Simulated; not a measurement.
Run report: Si₁₆C₁₅ (charge −1), single-point calculation (part 1 of 2)

The run: single-point calculation of Si₁₆C₁₅ (defect cell, 31 atoms in the cell, total charge −1). Method and program: DFT, PBE, plane waves, PAW, spin-polarised.

The structure derives from a Materials Project entry.

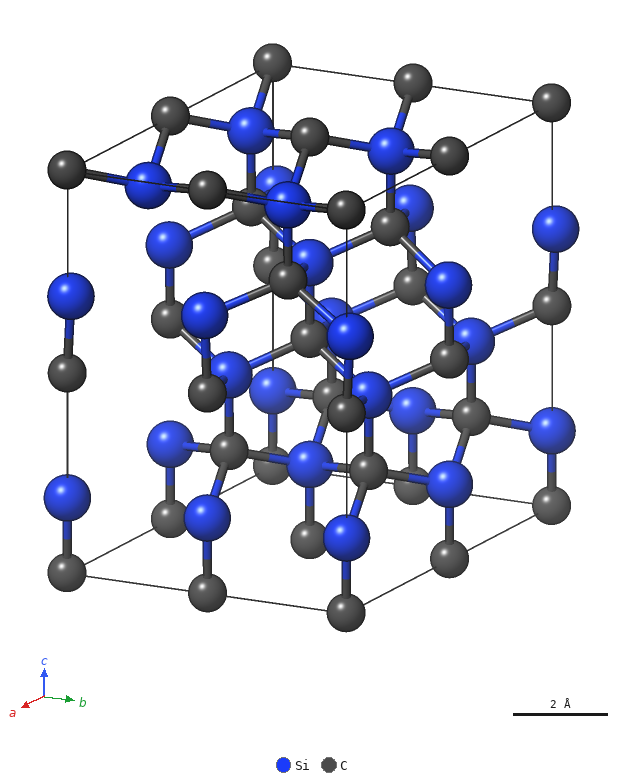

**Figure 1.** The structure (ball-and-stick view of the cell of the calculation, seen at an oblique angle). An atom can appear more than once, as a periodic image. Near neighbours in the periodic cell (some may lie outside the picture): Si has 3 C at 1.92 to 1.94 Å; Si has 4 C at 1.88 to 1.91 Å; C has 4 Si at 1.88 to 1.94 Å.

Input
```yaml
crystal:
  lattice:
    - [-3.0941201802, 5.3591733569, 0.0]
    - [-3.0941201803, -5.3591733569, 0.0]
    - [0.0, 0.0, 10.1293392031]
  atoms:
    - { symbol: Si, position: [0.8333333333, 0.1666666667, 0.9359350231], spin: 0.25 }
    - { symbol: Si, position: [0.3325194981, 0.1650389961, 0.9379418123] }
    - { symbol: Si, position: [0.8349610039, 0.6674805019, 0.9379418123] }
    - { symbol: Si, position: [0.3325194981, 0.6674805019, 0.9379418123] }
    - { symbol: Si, position: [0.1662256635, 0.3331128317, 0.4376871146] }
    - { symbol: Si, position: [0.6668871683, 0.3331128317, 0.4376871146] }
    - { symbol: Si, position: [0.1666666667, 0.8333333333, 0.4378774923] }
    - { symbol: Si, position: [0.6668871683, 0.8337743365, 0.4376871146] }
    - { symbol: Si, position: [-0.0071032525, 0.485793495, 0.6873869052], spin: 0.25 }
    - { symbol: Si, position: [0.5, 0.5, 0.6890764827] }
    - { symbol: Si, position: [0.9928967475, 1.0071032525, 0.6873869052], spin: 0.25 }
    - { symbol: Si, position: [0.514206505, 1.0071032525, 0.6873869052], spin: 0.25 }
    - { symbol: Si, position: [0.0003171599, 0.5006343198, 0.1879010354] }
    - { symbol: Si, position: [0.5, 0.5, 0.1876324055] }
    - { symbol: Si, position: [1.0003171599, 0.9996828401, 0.1879010354] }
    - { symbol: Si, position: [0.4993656802, 0.9996828401, 0.1879010354] }
    - { symbol: C, position: [0.3341504616, 0.1683009232, 0.7502151001] }
    - { symbol: C, position: [0.8316990768, 0.6658495384, 0.7502151001] }
    - { symbol: C, position: [0.3341504616, 0.6658495384, 0.7502151001] }
    - { symbol: C, position: [0.1670304602, 0.3335152301, 0.249725801] }
    - { symbol: C, position: [0.6664847699, 0.3335152301, 0.249725801] }
    - { symbol: C, position: [0.1666666667, 0.8333333333, 0.2512548786] }
    - { symbol: C, position: [0.6664847699, 0.8329695398, 0.249725801] }
    - { symbol: C, position: [0.0006886884, -0.0006886884, 0.4983680604] }
    - { symbol: C, position: [0.4986226232, -0.0006886884, 0.4983680604] }
    - { symbol: C, position: [0.0006886884, 0.5013773768, 0.4983680604] }
    - { symbol: C, position: [0.5, 0.5, 0.5005723527] }
    - { symbol: C, position: [0.0011835102, -0.0011835102, 0.002455341] }
    - { symbol: C, position: [0.4976329796, -0.0011835102, 0.002455341] }
    - { symbol: C, position: [0.0011835102, 0.5023670204, 0.002455341] }
    - { symbol: C, position: [0.5, 0.5, 0.0007924089] }
  host:
    lattice:
      - [3.0941201802, 0.0, 0.0]
      - [-1.5470600901, 2.6795866785, 0.0]
      - [0.0, 0.0, 10.1293392031]
    atoms:
      - { symbol: Si, position: [0.6666666667, 0.3333333333, 0.9378441878] }
      - { symbol: Si, position: [0.3333333333, 0.6666666667, 0.4378441878] }
      - { symbol: Si, position: [0.0, 0.0, 0.6878995565] }
      - { symbol: Si, position: [0.0, 0.0, 0.1878995565] }
      - { symbol: C, position: [0.6666666667, 0.3333333333, 0.7498074459] }
      - { symbol: C, position: [0.3333333333, 0.6666666667, 0.2498074459] }
      - { symbol: C, position: [0.0, 0.0, 0.5004478098] }
      - { symbol: C, position: [0.0, 0.0, 0.0004478098] }
total_charge: -1
basis:
  ecutwfc: "58.8 Ry"
  xc_grid: 2
kpoints:
  mp_grid: { grid: [2, 2, 2], shift: [0.0, 0.0, 0.0] }
hamiltonian:
  xc: pbe
scf:
  occupations: { method: gaussian, width: 0.01 }
  mixing: { algorithm: broyden, beta: 0.5, ndim: 4 }
output:
  forces: true
  eigenvalues: true
magnetization:
  spin_polarized: true
```

Command:
```bash
dft run input.yaml --threads 4 --pin off --max-ram 10240MiB --backend cpu --events-out ev --progress --plain --runs-dir out
```

Output
```
Engine: dft, x86_64-unknown-linux-gnu
Pseudopotentials: kind: paw
Pseudopotential: Si, paw, valence charge 4, recommended cutoff 420 eV (normal), Si.paw
Pseudopotential: C, paw, valence charge 4, recommended cutoff 420 eV (normal), C.paw
Functional definition: PBE
  parameter kappa = 0.804
  parameter beta = 0.06672455060314922
  exchange = pbe_x(kappa = kappa, mu = beta*pi^2/3)
  correlation = pbe_c(beta = beta)
Crystal: 31 atoms, lattice volume = 335.928 Å³
Basis set: ecut = 800.0147556320471 eV, 17333 PW (Γ), exchange–correlation on 120×120×192 points (8 copies of the dense FFT grid, shifted against one another)
Bands: 94, of which v1, the nominal top of the filled ones, is band 63 counted from 1 (62 counted from 0)
Symmetry: 6 space group operations
Space group: P3m1 (ITA 156), of the structure as read, at distance tolerance 7.0e-5 Å
Magnetic group: BNS 156.49 (UNI 1279), of the structure as read, at distance tolerance 7.0e-5 Å
k-points: 4 of 8
Non-local potential: Si, projectors of the file, l = 0: 2, l = 1: 2, l = 2: 2
Non-local potential: C, projectors of the file, l = 0: 2, l = 1: 2, l = 2: 1
PAW form: soft (Blöchl's): semilocal exchange-correlation on the pseudo side does not see the compensation charge
PAW one-centre angular grid: Si, 110 points (default); XC on 64 Gauss nodes
PAW one-centre angular grid: C, 110 points (default); XC on 64 Gauss nodes
Initial density: superposition of atomic densities (chi_scale 0.1, normalization cell)
Starting moments: Σ|m| = 1 μB on 4 of 31 sites
Initial wavefunctions: pseudopotential atomic-orbital guess
Functional: x = pbe(κ = 0.804, μ = 0.2195149727645171), c = pbe(β = 0.06672455060314922)
SCF iter   1: F=—  HF=-13952.698748 eV  |F-HF|=—  |Δ(HF+E_count)|=         —  Δρ=7.01e-2 (↑7.01e-2 ↓7.00e-2)  dr2=8.22e1  dr2_m=1.77e-2  M=0.250 μB ∫|m|=0.336 μB  β_m=0.50  ethr=3.10e-3  ⟨swp⟩=6.0  Hψ=3426  notcnv=0  defer=61
preconditioner: auto → Resta (q_TF=auto, 2.314 Å⁻¹)  ε∞=4.3  [insulator: Δε(μ)=0.149 eV  Ē_g=12.413 eV  σ=0.010 eV  W_gap=0.67  n_scr=66 (ndim 4)  ℏωp=22.7 eV  f_vac=0.000  D(μ)=19.28/eV (n_scr^D=196)  ε∞_Penn≈4.3]
spin=Collinear: Resta preconditioning applied to the charge; magnetization (m = ρ↑ − ρ↓) channel mixes plain (no charge-response kernel on spin).
SCF iter   2: F=—  HF=-13929.799070 eV  |F-HF|=—  |Δ(HF+E_count)|=    2.29e1  Δρ=2.21e-2 (↑2.21e-2 ↓2.21e-2)  dr2=6.13e0  dr2_m=5.26e-3  M=0.250 μB ∫|m|=0.314 μB  β_m=0.50  ethr=3.10e-3  ⟨swp⟩=4.0  Hψ=1762  notcnv=0  defer=200  κ⁻¹=1.0e0(r=1)
SCF iter   3: F=—  HF=-13928.461491 eV  |F-HF|=—  |Δ(HF+E_count)|=    1.34e0  Δρ=1.08e-2 (↑1.07e-2 ↓1.08e-2)  dr2=9.53e-1  dr2_m=1.69e-3  M=0.250 μB ∫|m|=0.300 μB  β_m=0.50  ethr=3.10e-3  ⟨swp⟩=2.5  Hψ=1346  notcnv=0  defer=200  κ⁻¹=9.2e-3(r=2)
SCF iter   4: F=—  HF=-13928.379223 eV  |F-HF|=—  |Δ(HF+E_count)|=   8.23e-2  Δρ=1.22e-3 (↑1.22e-3 ↓1.15e-3)  dr2=1.33e-2  dr2_m=5.53e-4  M=0.250 μB ∫|m|=0.291 μB  β_m=0.50  ethr=7.62e-4  ⟨swp⟩=2.2  Hψ=711  notcnv=0  defer=200  κ⁻¹=1.6e-4(r=3)
SCF iter   5: F=—  HF=-13928.385470 eV  |F-HF|=—  |Δ(HF+E_count)|=   6.25e-3  Δρ=6.99e-4 (↑6.56e-4 ↓6.99e-4)  dr2=3.02e-3  dr2_m=2.06e-4  M=0.250 μB ∫|m|=0.286 μB  β_m=2.00  ethr=1.06e-5  ⟨swp⟩=2.4  Hψ=1111  notcnv=0  defer=200
Mixer restart at iter 5: flushing history
spin-set hold released at iteration 5 (site moments contracting): the magnetisation degrees of freedom join the quasi-Newton model from the next iteration; the mixer history was flushed
SCF iter   6: F=—  HF=-13928.387193 eV  |F-HF|=—  |Δ(HF+E_count)|=   1.72e-3  Δρ=4.15e-4 (↑4.15e-4 ↓3.97e-4)  dr2=1.12e-3  dr2_m=7.83e-5  M=0.250 μB ∫|m|=0.287 μB  β_m=0.99  ethr=2.42e-6  ⟨swp⟩=2.0  Hψ=1067  notcnv=0  defer=200  κ⁻¹=1.0e0(r=1)
SCF iter   7: F=—  HF=-13928.388187 eV  |F-HF|=—  |Δ(HF+E_count)|=   9.94e-4  Δρ=1.83e-4 (↑1.82e-4 ↓1.83e-4)  dr2=2.68e-4  dr2_m=1.72e-5  M=0.250 μB ∫|m|=0.286 μB  β_m=2.00  ethr=8.92e-7  ⟨swp⟩=2.0  Hψ=938  notcnv=0  defer=200  κ⁻¹=2.3e-1(r=2)
SCF iter   8: F=—  HF=-13928.388547 eV  |F-HF|=—  |Δ(HF+E_count)|=   3.59e-4  Δρ=8.91e-5 (↑8.91e-5 ↓8.21e-5)  dr2=1.51e-5  dr2_m=1.97e-5  M=0.250 μB ∫|m|=0.284 μB  β_m=2.00  ethr=2.14e-7  ⟨swp⟩=2.0  Hψ=1069  notcnv=0  defer=200  κ⁻¹=6.4e-2(r=3)
SCF iter   9: F=—  HF=-13928.388452 eV  |F-HF|=—  |Δ(HF+E_count)|=   9.45e-5  Δρ=3.08e-5 (↑2.65e-5 ↓3.08e-5)  dr2=4.78e-6  dr2_m=1.17e-6  M=0.250 μB ∫|m|=0.284 μB  β_m=2.00  ethr=1.21e-8  ⟨swp⟩=2.0  Hψ=1251  notcnv=0  defer=200  κ⁻¹=5.4e-3(r=4)
SCF iter  10: F=—  HF=-13928.388453 eV  |F-HF|=—  |Δ(HF+E_count)|=   5.67e-7  Δρ=1.85e-5 (↑1.85e-5 ↓1.64e-5)  dr2=5.53e-7  dr2_m=7.15e-7  M=0.250 μB ∫|m|=0.284 μB  β_m=2.00  ethr=3.83e-9  ⟨swp⟩=2.0  Hψ=1049  notcnv=0  defer=200  κ⁻¹=6.7e-3(r=4)
SCF iter  11: F=—  HF=-13928.388454 eV  |F-HF|=—  |Δ(HF+E_count)|=   9.68e-7  Δρ=5.15e-6 (↑5.07e-6 ↓5.15e-6)  dr2=9.64e-8  dr2_m=4.27e-8  M=0.250 μB ∫|m|=0.284 μB  β_m=2.00  ethr=8.00e-11  ⟨swp⟩=14.5  Hψ=4775  notcnv=0  κ⁻¹=3.8e-3(r=4)
SCF iter  12: F=—  HF=-13928.388454 eV  |F-HF|=—  |Δ(HF+E_count)|=   8.85e-8  Δρ=2.19e-6 (↑2.00e-6 ↓2.19e-6)  dr2=1.75e-8  dr2_m=9.11e-9  M=0.250 μB ∫|m|=0.284 μB  β_m=2.00  ethr=7.71e-11  ⟨swp⟩=4.2  Hψ=2082  notcnv=0  κ⁻¹=2.4e-3(r=4)
SCF iter  13: F=—  HF=-13928.388454 eV  |F-HF|=—  |Δ(HF+E_count)|=   1.74e-8  Δρ=1.24e-6 (↑1.24e-6 ↓1.15e-6)  dr2=5.68e-9  dr2_m=3.06e-9  M=0.250 μB ∫|m|=0.284 μB  β_m=2.00  ethr=1.40e-11  ⟨swp⟩=3.0  Hψ=1780  notcnv=0  κ⁻¹=2.5e-3(r=4)
SCF iter  14: F=—  HF=-13928.388454 eV  |F-HF|=—  |Δ(HF+E_count)|=   4.76e-9  Δρ=5.89e-7 (↑5.89e-7 ↓5.39e-7)  dr2=1.50e-9  dr2_m=5.92e-10  M=0.250 μB ∫|m|=0.284 μB  β_m=2.00  ethr=4.54e-12  ⟨swp⟩=3.1  Hψ=1516  notcnv=0  κ⁻¹=2.5e-3(r=4)
SCF iter  15: F=—  HF=-13928.388454 eV  |F-HF|=—  |Δ(HF+E_count)|=  3.20e-10  Δρ=3.59e-7 (↑3.27e-7 ↓3.59e-7)  dr2=3.34e-10  dr2_m=2.56e-10  M=0.250 μB ∫|m|=0.284 μB  β_m=2.00  ethr=1.20e-12  ⟨swp⟩=2.0  Hψ=1283  notcnv=0  κ⁻¹=1.1e-2(r=4)
SCF iter  16: F=-13928.388454 eV  HF=-13928.388454 eV  |F-HF|=1.53e-10  |Δ(HF+E_count)|=  4.69e-10  Δρ=2.25e-7 (↑2.22e-7 ↓2.25e-7)  dr2=8.42e-11  dr2_m=1.18e-10  M=0.250 μB ∫|m|=0.284 μB  ethr=1.00e-12  ⟨swp⟩=2.1  Hψ=1341  notcnv=0
SCF 1 converged in 16 iterations: F = -13928.388454 eV  dr2 = 8.42e-11
  greatest PAW one-centre occupation: 0.648 electrons in one spin orbital (limit 2), on the C atom at site 18 (counted from 0), in its partial waves of l = 0
```

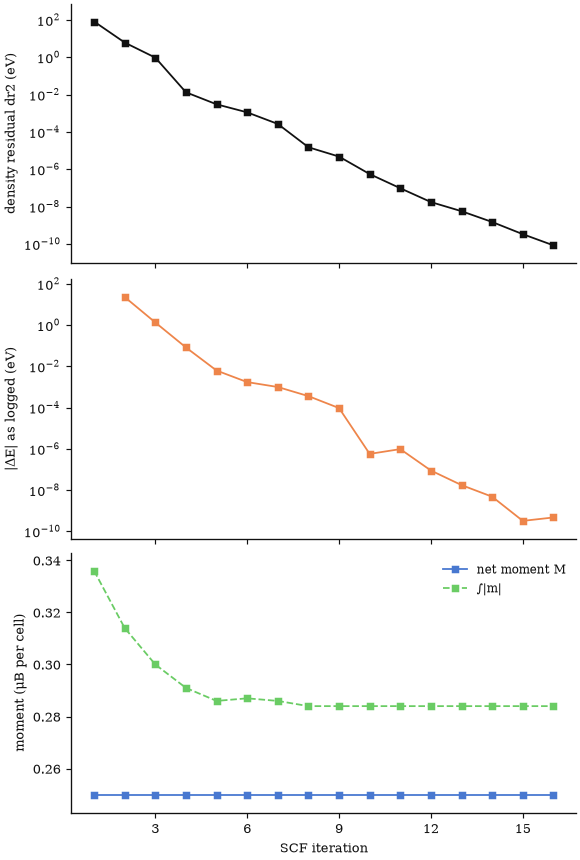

**Figure 2.** Convergence of the self-consistent field: density residual dr2, size of the energy change and magnetic moment against the SCF iteration. The residual falls at every step. The net moment stays at 0.2 μB per cell.

```
this state was not tested for a lower state beside it, because the mixer in use, unlike msr1, does not test its closes by its own steps (another_mixer; see scf.mixing.algorithm and scf.lower_state_search)
SCF converged after 16 iterations
Magnetization: 0.2500 μB (62.6250 up, 62.3750 down)
Absolute magnetization: 0.2846 μB (∫|ρ↑−ρ↓|, with the PAW one-centre terms)
Spin contamination: 0.0010 ħ² per cell (⟨S²⟩ above its minimum at these occupations)
```

Cost: the run behind this (31 atoms in its input) took 17 s of wall time on 4 threads of AMD EPYC 7B13 (Zen 3), with a peak memory of 2.3 GiB. The machine was shared, and the program was a development build.
